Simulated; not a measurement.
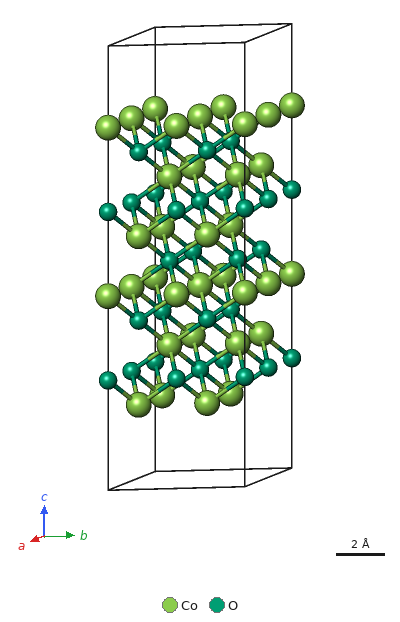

The structure (ball-and-stick view of the 2 × 2 repeat of the cell, with the vacuum cut short, seen slightly off an axis). Near neighbours in the crystal (not all of them lie inside the picture): Co has 3 O at 2.08 Å; O has 6 Co at 2.08 Å; Co has 6 O at 2.08 Å.

Single-point calculation of Co$_{6}$O$_{5}$ (part 1 of 2)

The run: single-point calculation of Co$_{6}$O$_{5}$ (slab, 11 atoms in the cell). Method and program: DFT, PBEsol, plane waves, PAW, spin-polarised.

The structure derives from an entry of the Crystallography Open Database. Figures and captions count atoms from 1; the log counts them from 0 in places.

The input
```yaml
crystal:
  lattice:
    - [2.9464519615, 0.0, 0.0]
    - [-1.4732259807, 2.5517022497, 0.0]
    - [0.0, 0.0, 27.0288397621]
  atoms:
    - { symbol: Co, position: [0.6666666667, 0.3333333333, 0.277481389], spin: 2.57 }
    - { symbol: O, position: [0.0, 0.0, 0.3219851112], spin: 0.32 }
    - { symbol: Co, position: [0.3333333333, 0.6666666667, 0.3664888334], spin: 2.57 }
    - { symbol: O, position: [0.6666666667, 0.3333333333, 0.4109925556], spin: 0.32 }
    - { symbol: Co, position: [0.0, 0.0, 0.4554962778], spin: 2.57 }
    - { symbol: O, position: [0.3333333333, 0.6666666667, 0.5], spin: 0.32 }
    - { symbol: Co, position: [0.6666666667, 0.3333333333, 0.5445037222], spin: 2.57 }
    - { symbol: O, position: [0.0, 0.0, 0.5890074444], spin: 0.32 }
    - { symbol: Co, position: [0.3333333333, 0.6666666667, 0.6335111666], spin: 2.57 }
    - { symbol: O, position: [0.6666666667, 0.3333333333, 0.6780148888], spin: 0.32 }
    - { symbol: Co, position: [0.0, 0.0, 0.722518611], spin: 2.57 }
basis:
  ecutwfc: 420
kpoints:
  mp_grid: { grid: [12, 12, 1] }
hamiltonian:
  xc: pbesol
scf:
  occupations: { method: gaussian, width: 0.1 }
  eigensolver: { kind: davidson }
output:
  forces: true
  eigenvalues: true
  stress: true
magnetization:
  spin_polarized: true
efield:
  axis: 3
  dipole_correction: true
  ramp_width: 0.04
```

Hardware: 1 thread of Intel Xeon (Granite Rapids), 32 GiB of memory available, shared host.

Launch command:
```bash
dft run input.yaml --threads 1 --pin off --max-ram 2560MiB --backend cpu --events-out ev --progress --plain --runs-dir out
```

The program's output
```
Engine: dft, x86_64-unknown-linux-gnu
Pseudopotentials: kind: paw
Pseudopotential: Co, paw, valence charge 17, recommended cutoff 420 eV (normal), Co.paw
Pseudopotential: O, paw, valence charge 6, recommended cutoff 420 eV (normal), O.paw
Functional definition: PBEsol
  exchange = pbesol_x
  correlation = pbesol_c
Crystal: 11 atoms, lattice volume = 203.215 Å³
Basis set: ecut = 420 eV, 3919 PW (Γ), exchange–correlation on 40×40×384 points (8 copies of the dense FFT grid, shifted against one another)
Bands: 90, of which v1, the nominal top of the filled ones, is band 66 counted from 1 (65 counted from 0)
Symmetry: 6 space group operations
k-points: 19 of 144 (time reversal used)
Non-local potential: Co, projectors of the file, l = 0: 3, l = 1: 2, l = 2: 3, l = 3: 1
Non-local potential: O, projectors of the file, l = 0: 2, l = 1: 2, l = 2: 1
PAW form: soft (Blöchl's): semilocal exchange-correlation on the pseudo side does not see the compensation charge
PAW frozen core: Co, regenerated for the run's functional, and the local potential with it (the file was generated under x = pbe(κ = 0.804, μ = 0.2195149727645171), c = pbe(β = 0.06672455060314922))
PAW frozen core: O, regenerated for the run's functional, and the local potential with it (the file was generated under x = pbe(κ = 0.804, μ = 0.2195149727645171), c = pbe(β = 0.06672455060314922))
PAW one-centre angular grid: Co, 590 points (default); XC on 64 Gauss nodes
PAW one-centre angular grid: O, 110 points (default); XC on 64 Gauss nodes
Initial density: superposition of atomic densities (neutral atoms: chi_scale 0, normalization atom)
Starting moments: Σ|m| = 17.02 μB on 11 of 11 sites
Initial wavefunctions: pseudopotential atomic-orbital guess
Functional: x = pbesol(κ = 0.804, μ = 0.12345679012345678), c = pbesol(β = 0.046)
iter 1 solved again at ethr=2.19e-3 eV; its pass at ethr=1.00e-1 eV (dr2=2.90e0 eV) is discarded
SCF iter   1: F=—  HF=-33335.787157 eV  |F-HF|=—  |Δ(HF+E_count)|=         —  Δρ=3.58e-2 (↑2.94e-2 ↓3.58e-2)  dr2=2.89e0  dr2_m=1.29e0  M=16.628 μB ∫|m|=16.761 μB  β_m=1.00  ethr=2.19e-3  p=0.000 e·Å  D=2.99e-13 V/Å  ΔV_dip=-0.00 eV  dr2_dipole=2.85e-8  V_vac-E_F(+/−)=5.63/5.63 eV  ⟨swp⟩=6.8  Hψ=18065  notcnv=0
Mixer restart at iter 1: flushing history
efield: sawtooth ramp at fractional position 0.9800 (placed from the atoms, in the widest stretch of the axis that holds none; the zero of the levels goes with the place), width 0.0400; the density the first Hamiltonian is built on has a dipole p = 0.000 e·Å; the dipole correction subtracts the counter field D = 2.99e-13 V/Å, which shifts the + side's vacuum level by -0.00 eV against the − side's; the planar-averaged density in the ramp window peaks in size at 2.1e-5 e/Å³
preconditioner: auto → LDOS  [metal: Δε(μ)=0.006 eV  Ē_g=10.665 eV  σ=0.100 eV  W_gap=0.03  n_scr=50 (ndim 8)  ℏωp=23.9 eV  f_vac=0.443  D(μ)=22.90/eV (n_scr^D=314)]
spin=Collinear: LDOS preconditioning applied to the charge; magnetization (m = ρ↑ − ρ↓) channel mixes plain (no charge-response kernel on spin).
SCF iter   2: F=—  HF=-33342.920534 eV  |F-HF|=—  |Δ(HF+E_count)|=    7.13e0  Δρ=1.46e-2 (↑1.46e-2 ↓1.45e-2)  dr2=1.35e0  dr2_m=1.46e-2  M=16.434 μB ∫|m|=16.727 μB  β_m=0.36  ethr=2.19e-3  p=-0.000 e·Å  D=-1.08e-4 V/Å  ΔV_dip=0.00 eV  dr2_dipole=1.07e-3  V_vac-E_F(+/−)=5.44/5.43 eV  ⟨swp⟩=5.2  Hψ=7709  notcnv=0  defer=30
density mixer auto → msr1: a metal under ldos (density of states about μ 3.60 of a free-electron gas's, 50 screened modes)
SCF iter   3: F=—  HF=-33348.567334 eV  |F-HF|=—  |Δ(HF+E_count)|=    5.65e0  Δρ=1.49e-2 (↑1.49e-2 ↓9.23e-3)  dr2=3.25e-1  dr2_m=1.59e-1  M=16.172 μB ∫|m|=16.592 μB  β_m=0.68  ethr=1.02e-3  p=-0.000 e·Å  D=-5.88e-5 V/Å  ΔV_dip=0.00 eV  dr2_dipole=2.78e-3  V_vac-E_F(+/−)=5.26/5.25 eV  ⟨swp⟩=5.7  Hψ=8765  notcnv=0  defer=16
iter 4 solved again at ethr=2.25e-5 eV; its pass at ethr=2.46e-4 eV (dr2=2.97e-2 eV) is discarded
SCF iter   4: F=—  HF=-33351.125942 eV  |F-HF|=—  |Δ(HF+E_count)|=    2.56e0  Δρ=2.99e-3 (↑2.75e-3 ↓2.99e-3)  dr2=3.05e-2  dr2_m=6.53e-3  M=16.077 μB ∫|m|=16.498 μB  β_m=0.79  ethr=2.25e-5  p=0.000 e·Å  D=3.38e-4 V/Å  ΔV_dip=-0.01 eV  dr2_dipole=2.05e-5  V_vac-E_F(+/−)=5.03/5.04 eV  ⟨swp⟩=2.2  Hψ=15738  notcnv=0  defer=7
SCF iter   5: F=—  HF=-33351.203688 eV  |F-HF|=—  |Δ(HF+E_count)|=   7.77e-2  Δρ=2.10e-3 (↑2.04e-3 ↓2.10e-3)  dr2=1.24e-2  dr2_m=2.89e-3  M=16.118 μB ∫|m|=16.530 μB  β_m=0.83  ethr=2.25e-5  p=0.000 e·Å  D=1.19e-4 V/Å  ΔV_dip=-0.00 eV  dr2_dipole=1.09e-4  V_vac-E_F(+/−)=5.04/5.04 eV  ⟨swp⟩=3.5  Hψ=7770  notcnv=0  defer=6
SCF iter   6: F=—  HF=-33351.203504 eV  |F-HF|=—  |Δ(HF+E_count)|=   1.84e-4  Δρ=8.68e-4 (↑8.32e-4 ↓8.68e-4)  dr2=1.91e-3  dr2_m=7.25e-4  M=16.150 μB ∫|m|=16.573 μB  β_m=0.79  ethr=9.37e-6  p=0.000 e·Å  D=1.74e-4 V/Å  ΔV_dip=-0.00 eV  dr2_dipole=1.51e-4  V_vac-E_F(+/−)=5.02/5.02 eV  ⟨swp⟩=3.5  Hψ=7805  notcnv=0  defer=2
SCF iter   7: F=—  HF=-33351.203183 eV  |F-HF|=—  |Δ(HF+E_count)|=   3.21e-4  Δρ=3.27e-4 (↑2.15e-4 ↓3.27e-4)  dr2=8.63e-5  dr2_m=1.16e-4  M=16.159 μB ∫|m|=16.579 μB  β_m=0.90  ethr=1.45e-6  p=0.000 e·Å  D=4.85e-5 V/Å  ΔV_dip=-0.00 eV  dr2_dipole=3.18e-6  V_vac-E_F(+/−)=5.03/5.03 eV  ⟨swp⟩=3.2  Hψ=7230  notcnv=0  defer=3
SCF iter   8: F=—  HF=-33351.203243 eV  |F-HF|=—  |Δ(HF+E_count)|=   6.07e-5  Δρ=1.61e-4 (↑8.94e-5 ↓1.61e-4)  dr2=6.06e-5  dr2_m=8.61e-6  M=16.161 μB ∫|m|=16.579 μB  β_m=0.80  ethr=6.54e-8  p=0.000 e·Å  D=7.29e-5 V/Å  ΔV_dip=-0.00 eV  dr2_dipole=3.43e-6  V_vac-E_F(+/−)=5.02/5.03 eV  ⟨swp⟩=3.5  Hψ=8375  notcnv=0
SCF iter   9: F=—  HF=-33351.203234 eV  |F-HF|=—  |Δ(HF+E_count)|=   9.76e-6  Δρ=7.59e-5 (↑5.12e-5 ↓7.59e-5)  dr2=6.41e-6  dr2_m=4.11e-6  M=16.161 μB ∫|m|=16.579 μB  β_m=0.90  ethr=4.59e-8  p=0.000 e·Å  D=1.55e-5 V/Å  ΔV_dip=-0.00 eV  dr2_dipole=3.30e-8  V_vac-E_F(+/−)=5.02/5.02 eV  ⟨swp⟩=3.8  Hψ=7951  notcnv=0
SCF iter  10: F=—  HF=-33351.203236 eV  |F-HF|=—  |Δ(HF+E_count)|=   2.03e-6  Δρ=4.48e-5 (↑1.58e-5 ↓4.48e-5)  dr2=2.30e-6  dr2_m=1.16e-6  M=16.161 μB ∫|m|=16.578 μB  β_m=0.95  ethr=4.85e-9  p=0.000 e·Å  D=2.49e-5 V/Å  ΔV_dip=-0.00 eV  dr2_dipole=6.79e-8  V_vac-E_F(+/−)=5.02/5.02 eV  ⟨swp⟩=3.3  Hψ=7941  notcnv=0
SCF iter  11: F=—  HF=-33351.203237 eV  |F-HF|=—  |Δ(HF+E_count)|=   1.81e-6  Δρ=2.65e-5 (↑1.32e-5 ↓2.65e-5)  dr2=1.24e-6  dr2_m=2.66e-7  M=16.160 μB ∫|m|=16.578 μB  β_m=0.97  ethr=1.74e-9  p=-0.000 e·Å  D=-2.69e-6 V/Å  ΔV_dip=0.00 eV  dr2_dipole=2.68e-8  V_vac-E_F(+/−)=5.02/5.02 eV  ⟨swp⟩=3.8  Hψ=7614  notcnv=0
SCF iter  12: F=—  HF=-33351.203238 eV  |F-HF|=—  |Δ(HF+E_count)|=   2.96e-7  Δρ=1.62e-5 (↑1.04e-5 ↓1.62e-5)  dr2=5.98e-7  dr2_m=7.19e-8  M=16.160 μB ∫|m|=16.578 μB  β_m=0.88  ethr=9.38e-10  p=0.000 e·Å  D=1.31e-5 V/Å  ΔV_dip=-0.00 eV  dr2_dipole=3.44e-8  V_vac-E_F(+/−)=5.02/5.02 eV  ⟨swp⟩=4.0  Hψ=8002  notcnv=0
SCF iter  13: F=—  HF=-33351.203238 eV  |F-HF|=—  |Δ(HF+E_count)|=   9.68e-8  Δρ=7.45e-6 (↑3.10e-6 ↓7.45e-6)  dr2=1.68e-7  dr2_m=1.83e-8  M=16.160 μB ∫|m|=16.578 μB  β_m=0.92  ethr=4.53e-10  p=0.000 e·Å  D=2.37e-7 V/Å  ΔV_dip=-0.00 eV  dr2_dipole=1.60e-9  V_vac-E_F(+/−)=5.02/5.02 eV  ⟨swp⟩=3.1  Hψ=7629  notcnv=0
SCF iter  14: F=—  HF=-33351.203238 eV  |F-HF|=—  |Δ(HF+E_count)|=   2.49e-8  Δρ=3.56e-6 (↑2.20e-6 ↓3.56e-6)  dr2=6.00e-8  dr2_m=5.52e-9  M=16.160 μB ∫|m|=16.578 μB  β_m=0.96  ethr=1.27e-10  p=0.000 e·Å  D=9.65e-7 V/Å  ΔV_dip=-0.00 eV  dr2_dipole=1.49e-9  V_vac-E_F(+/−)=5.02/5.02 eV  ⟨swp⟩=3.0  Hψ=7045  notcnv=0
SCF iter  15: F=—  HF=-33351.203238 eV  |F-HF|=—  |Δ(HF+E_count)|=   8.45e-9  Δρ=5.78e-6 (↑1.42e-6 ↓5.78e-6)  dr2=1.21e-7  dr2_m=1.27e-8  M=16.160 μB ∫|m|=16.578 μB  β_m=0.89  ethr=4.54e-11  p=-0.000 e·Å  D=-9.56e-8 V/Å  ΔV_dip=0.00 eV  dr2_dipole=4.11e-9  V_vac-E_F(+/−)=5.02/5.02 eV  ⟨swp⟩=3.0  Hψ=6899  notcnv=0
SCF iter  16: F=—  HF=-33351.203238 eV  |F-HF|=—  |Δ(HF+E_count)|=   1.79e-9  Δρ=3.82e-6 (↑5.77e-7 ↓3.82e-6)  dr2=1.01e-7  dr2_m=6.22e-9  M=16.160 μB ∫|m|=16.578 μB  β_m=0.93  ethr=4.54e-11  p=0.000 e·Å  D=5.05e-7 V/Å  ΔV_dip=-0.00 eV  dr2_dipole=5.31e-8  V_vac-E_F(+/−)=5.02/5.02 eV  ⟨swp⟩=2.0  Hψ=6053  notcnv=0
SCF iter  17: F=-33351.203238 eV  HF=-33351.203238 eV  |F-HF|=9.62e-8  |Δ(HF+E_count)|=   1.05e-9  Δρ=4.57e-6 (↑2.30e-7 ↓4.57e-6)  dr2=8.94e-8  dr2_m=9.83e-9  M=16.160 μB ∫|m|=16.578 μB  ethr=4.54e-11  p=0.000 e·Å  D=3.14e-7 V/Å  ΔV_dip=-0.00 eV  dr2_dipole=1.07e-8  V_vac-E_F(+/−)=5.02/5.02 eV  ⟨swp⟩=2.0  Hψ=6053  notcnv=0
SCF 1 converged in 17 iterations: F = -33351.203238 eV  dr2 = 8.94e-8
  Residual-converged pass: ⟨swp⟩=2.0  Hψ=5236  notcnv=0  max |occ|·‖R‖ = 6.4e-6 eV (tolerance 6.7e-6 eV)  dr2=9.00e-8  dr2_m=9.80e-9  dr2_onsite=1.28e-8  max |Δocc| = 1.2e-10
  greatest PAW one-centre occupation: 1.004 electrons in one spin orbital (limit 2), on the Co atom at site 2 (counted from 0), in its partial waves of l = 1
```

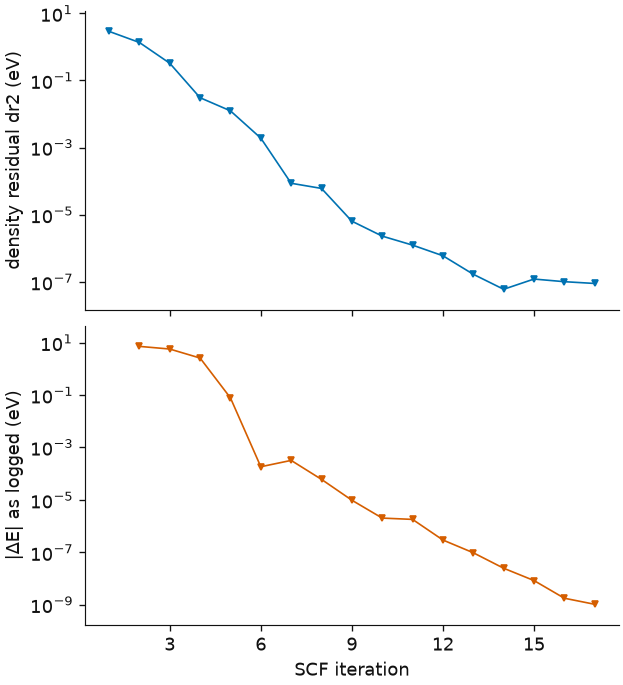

Convergence of the self-consistent field: density residual dr2 and size of the energy change against the SCF iteration. The residual comes down, with one marked jump up, by a factor of about 2, at step 15.

Time and hardware: the run behind this (11 atoms in its input) took 1.7 min (wall time) on one thread of Intel Xeon 6975P-C (Granite Rapids). The machine was shared, and the program was a development build.
